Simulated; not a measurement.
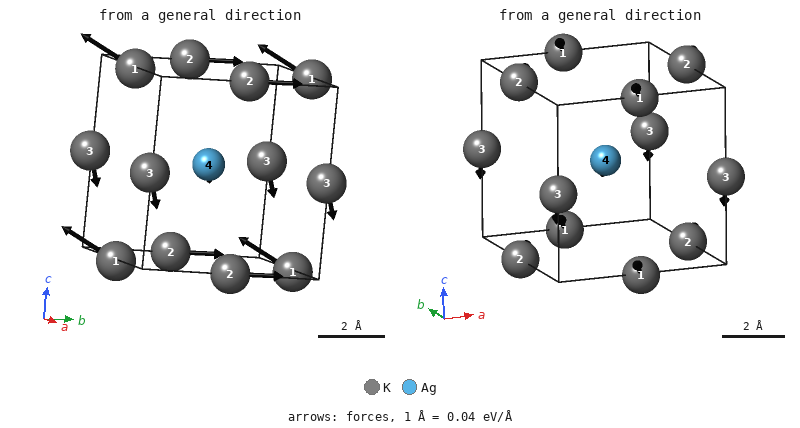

Structure drawing (spheres-only), viewed from two general directions. The simulation cell is drawn as a box. The arrows are the computed forces on the atoms.

System: K3Ag. Electronic-structure method: DFT PBE, scalar-relativistic, plane waves, PAW. Parameters: a cutoff energy of 420 eV, 6×6×6 k-mesh, Gaussian smearing of 0.1 eV, no spin polarisation.

### Could this be the end point of a relaxation?

No. The atoms still feel forces of up to about 0.057 eV/Å, above a usual threshold of 0.01 to 0.03 eV/Å.

### Which atom has the biggest force on it?

K1, about 0.057 eV/Å.

It derives from a structure listed in the Materials Project. The cell was then strained or its atoms displaced on purpose. It went into a calculation with the program.

Run time: the PBE single point behind this (4 atoms in its input) took 48 s of wall time on one thread (processor not recorded). The program was a development build.
